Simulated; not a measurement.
# Relaxation around N on the O site in TiO₂

N on the O site in TiO₂, a crystal with space group I4₁/amd: charge state +1, in a supercell of 96 atoms. The atoms were relaxed with r²SCAN.

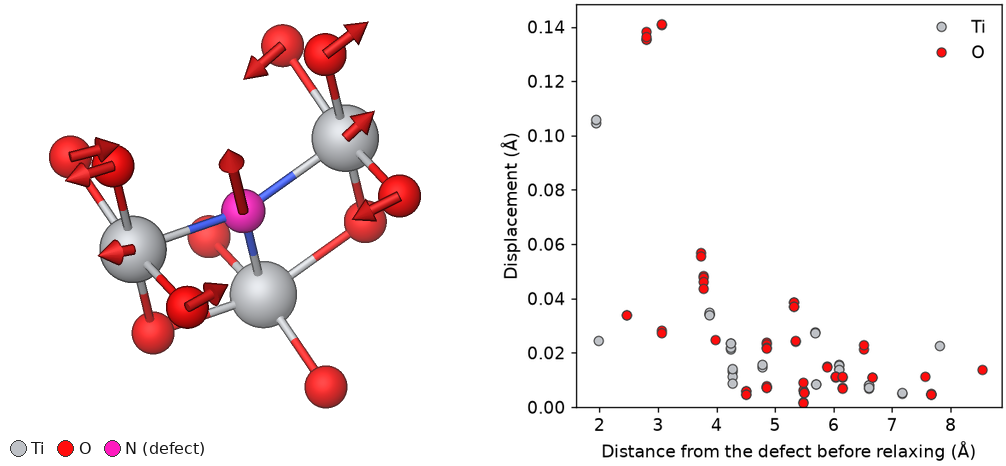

Left: the surroundings of the defect before relaxing, with arrows 6 times as long as the displacements. Right: how far each other atom moves.

The nearest neighbours of the N atom are three Ti. Their distance from it grows from 1.95 to 2.08 Å on average. N itself leaves the site's centre by 0.25 Å. The largest displacement of another atom is 0.14 Å; beyond 4.8 Å, half the shortest distance between a defect and its periodic image, no atom moves by more than 0.04 Å.

Measured cost: 4.6 min on 8 threads of Arm Neoverse V1, shared host (relaxation of atoms, r2SCAN, Ti32NO63, 96 atoms, charge +1, k-mesh 1×1×1, cutoff 500 eV).
